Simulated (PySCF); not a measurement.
**A workflow on RbBr (SMILES [Br][Rb])**

Wanted: a geometry optimisation (SOGGA11/def2-TZVPPD), then the energy (CCSD(T)/ma-def2-TZVP), then the excited states (TD-wB97M-D4/ma-def2-SVP) of RbBr. Input form: a Python script.

The results are computed with PySCF 2.14.0.

1 further run of the same task is left out (for a faulty analytic Hessian).

**Measured values to compare with.**

Huber and Herzberg, Constants of Diatomic Molecules quotes, for the gas: bond length 2.94474 Å.

How close the calculation comes is told below.

## (1) The system as given

RbBr: 2 atoms, total charge 0, spin state singlet. SMILES: `[Br][Rb]`. All atoms were displaced at random from a relaxed shape. The run starts from this shape.

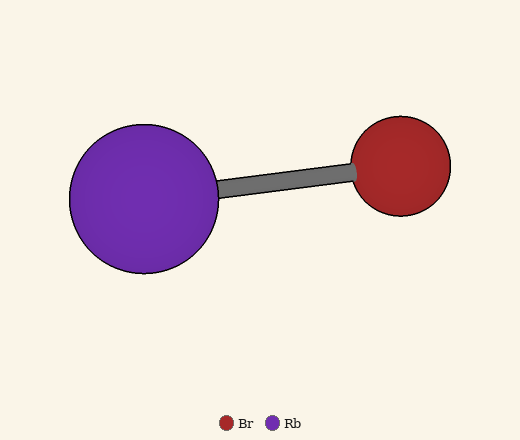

Viewed from a chosen angle; bromine red, rubidium purple.

## (2) A geometry optimisation at SOGGA11/def2-TZVPPD (density fitting, core potential) (run 1)

File run.py:

```python
from pyscf import gto, dft
from pyscf import df
from pyscf.geomopt.geometric_solver import kernel as optimise

mol = gto.Mole()
mol.atom = [
    ('Br', (-0.017195, -0.052617, 0.062932)),
    ('Rb', (-0.038371, 0.069543, 2.921296)),
]
mol.charge = 0
mol.ecp = {'Rb': 'def2-svp'}
mol.basis = 'def2-tzvppd'
mol.verbose = 3
mol.max_memory = 1860
mol.build()

ks = dft.RKS(mol, xc='sogga11')
ks = ks.density_fit(auxbasis=df.aug_etb(mol, beta=2.0))
converged, mol_eq = optimise(ks, maxsteps=100, convergence_set='GAU_TIGHT')
print('converged:', converged)
print(mol_eq.tostring())

ks.reset(mol_eq)
mol = mol_eq
ks.kernel()
energy = ks.e_tot
print('Final energy', energy)
```

The run is started by

```bash
OMP_NUM_THREADS=1 python run.py
```

The log of the run:

```text
convergence_set           GAU_TIGHT
[... 32 lines left out ...]
WARN: Mole.unit (angstrom) is changed to Bohr
[... 16 lines left out ...]
converged SCF energy = -2598.40442728083
[... 44 lines left out ...]
converged SCF energy = -2598.40443114685
[... 45 lines left out ...]
converged SCF energy = -2598.40443127539
[... 38 lines left out ...]
Converged! =D
[... 1 line left out ...]
converged: True
Br         -0.02016241       -0.06268996       -0.02537923
Rb         -0.03836119        0.07326692        3.01308997
converged SCF energy = -2598.4044313134
Final energy -2598.4044313133973
```

Wall time 2.9 min (1 thread of Intel Xeon at 2.50GHz (Skylake/Cascade Lake), shared host); peak memory 0.61 GiB.

The path in brief:

| step | energy from the first frame kept (eV) | largest force (eV/Å) |
| --- | --- | --- |
| 0 | 0.0000 | 0.8645 |
| 1 | -0.0703 | 0.0335 |
| 2 | -0.0704 | 0.0091 |
| 3 | -0.0704 | 0.0021 |
| 4 | -0.0704 | 0.0024 |
| 5 | -0.0704 | 0.0026 |
| 6 | -0.0704 | 0.0024 |
| 7 | -0.0704 | 0.0022 |
| 8 | -0.0704 | 0.0020 |
| 9 | -0.0704 | 0.0020 |

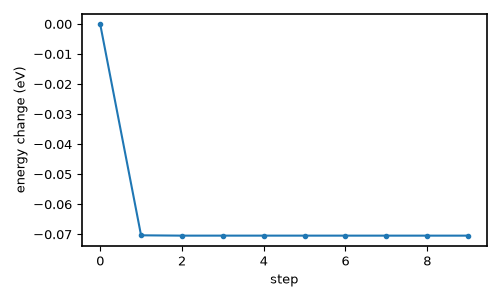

Energy along the run.

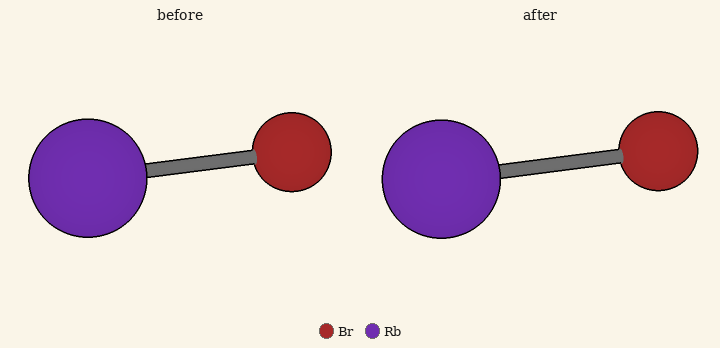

Before and after, at one scale.

After the run. Bond lengths: Br1–Rb2 3.042 Å.

## (3) A single-point energy at CCSD(T)/ma-def2-TZVP (core potential) (run 3)

File job.py:

```python
from pyscf import gto, scf, cc

mol = gto.M(
    atom=[
    ('Br', (-0.020162, -0.062690, -0.025379)),
    ('Rb', (-0.038361, 0.073267, 3.013090)),
],
    basis='ma-def2-tzvp',
    ecp={'Rb': 'def2-svp'},
    charge=0,
    max_memory=1860,
    verbose=4,
)

calc0 = scf.RHF(mol)
calc0.kernel()

mycc = cc.CCSD(calc0, frozen=9)
mycc.kernel()
e_t = mycc.ccsd_t()
energy = mycc.e_tot + e_t
print(f'total energy: {energy:.8f} hartree')
```

The run is started by

```bash
OMP_NUM_THREADS=1 python job.py
```

The log of the run:

```text
PySCF version 2.14.0

[... 54 lines left out ...]
converged SCF energy = -2596.3102234883
[... 12 lines left out ...]
Init t2, MP2 energy = -2596.65865432369  E_corr(MP2) -0.348430835388333
[... 13 lines left out ...]
CCSD converged
[... 2 lines left out ...]
total energy: -2596.68020685 hartree
```

Wall time 43 s (1 thread of Intel Xeon at 2.50GHz (Skylake/Cascade Lake), shared host); peak memory 0.45 GiB.

## (4) The vertical excitations at TD-wB97M-D4/ma-def2-SVP (core potential, spin of roots singlet) (run 4)

File calc.py:

```python
from pyscf import gto, dft, tdscf

system = gto.M(
    atom='''
Br      -0.020162      -0.062690      -0.025379
Rb      -0.038361       0.073267       3.013090
''',
    max_memory=1860,
    basis='ma-def2-svp',
    ecp={'Rb': 'def2-svp'},
    verbose=3,
    charge=0,
)

calc0 = dft.RKS(system, xc='wb97m-d4')
calc0.kernel()

e_tot = calc0.e_tot
print(f'total energy: {e_tot:.8f} hartree')

td = calc0.TDDFT()
td.nstates = 4
td.kernel()
td.analyze()
roots = td.e * 27.211386
osc = td.oscillator_strength()
print('state   eV      nm      f')
for i, (w, f) in enumerate(zip(roots, osc), 1):
    print('%3d %9.4f %8.1f %9.5f' % (i, w, 1239.842 / w, f))
```

The run is started by

```bash
OMP_NUM_THREADS=1 python calc.py
```

The log of the run:

```text
converged SCF energy = -2598.01121441972
total energy: -2598.01121442 hartree
Excitation energies (eV)
[3.74941104 3.74942533 4.03867727 5.07275557]

** Singlet excitation energies and oscillator strengths **
state   eV      nm      f
  1    3.7494    330.7   0.01680
  2    3.7494    330.7   0.01680
  3    4.0387    307.0   0.09602
  4    5.0728    244.4   0.00000
```

Wall time 2.6 min (1 thread of Intel Xeon at 2.50GHz (Skylake/Cascade Lake), shared host); peak memory 0.4 GiB.

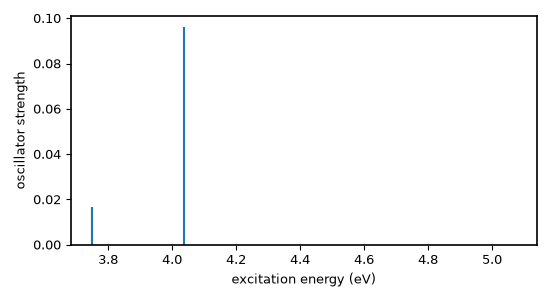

Vertical excitations as sticks.

The roots found:

| excited state | energy (eV) | strength |
| --- | --- | --- |
| 1 | 3.749 | 0.0168 |
| 2 | 3.749 | 0.0168 |
| 3 | 4.039 | 0.0960 |
| 4 | 5.073 | 0.0000 |

## (5) Outcome

```
                                                                   quantity           value
                        run 1, SOGGA11/def2-TZVPPD: total energy at the end  -2598.40443 Eh
                                  run 1, SOGGA11/def2-TZVPPD: dipole moment         11.48 D
                                    run 1, SOGGA11/def2-TZVPPD: HOMO energy        -4.78 eV
                                    run 1, SOGGA11/def2-TZVPPD: LUMO energy        -1.93 eV
                                  run 1, SOGGA11/def2-TZVPPD: HOMO–LUMO gap         2.84 eV
                                    run 1, SOGGA11/def2-TZVPPD: bond length         3.042 Å
                                  run 3, CCSD(T)/ma-def2-TZVP: total energy  -2596.68021 Eh
          run 3, CCSD(T)/ma-def2-TZVP: dipole moment (Hartree–Fock density)         12.07 D
           run 3, CCSD(T)/ma-def2-TZVP: HOMO energy (Hartree–Fock orbitals)        -8.32 eV
           run 3, CCSD(T)/ma-def2-TZVP: LUMO energy (Hartree–Fock orbitals)        -0.44 eV
         run 3, CCSD(T)/ma-def2-TZVP: HOMO–LUMO gap (Hartree–Fock orbitals)         7.88 eV
   run 3, CCSD(T)/ma-def2-TZVP: correlation energy (9 core orbitals frozen)      -370.0 mEh
                                run 3, CCSD(T)/ma-def2-TZVP: (T) correction      -10.28 mEh
                                 run 3, CCSD(T)/ma-def2-TZVP: T1 diagnostic           0.007
          run 4, TD-wB97M-D4/ma-def2-SVP: ground-state or mean-field energy  -2598.01121 Eh
 run 4, TD-wB97M-D4/ma-def2-SVP: dipole moment (wB97M-D4 Kohn–Sham density)         12.06 D
  run 4, TD-wB97M-D4/ma-def2-SVP: HOMO energy (wB97M-D4 Kohn–Sham orbitals)        -7.88 eV
  run 4, TD-wB97M-D4/ma-def2-SVP: LUMO energy (wB97M-D4 Kohn–Sham orbitals)        -1.06 eV
run 4, TD-wB97M-D4/ma-def2-SVP: HOMO–LUMO gap (wB97M-D4 Kohn–Sham orbitals)         6.82 eV
                          run 4, TD-wB97M-D4/ma-def2-SVP: dispersion energy    -0.48 kJ/mol
           run 4, TD-wB97M-D4/ma-def2-SVP: lowest singlet excitation energy         3.75 eV
```

**Reading.** The optimisation (run 1, SOGGA11/def2-TZVPPD) took 9 steps and changed the energy by -0.070 eV. At SOGGA11/def2-TZVPPD: The measured bond length is 2.945 Å (Huber and Herzberg, Constants of Diatomic Molecules); the computed value is 0.097 Å (3 %) too high. The triples (run 3, CCSD(T)/ma-def2-TZVP) make up 2.8 % of the correlation energy. The brightest of the 4 transitions from the ground state lies at 4.04 eV (307 nm, f = 0.096); the lowest, at 3.75 eV, has f = 0.017.
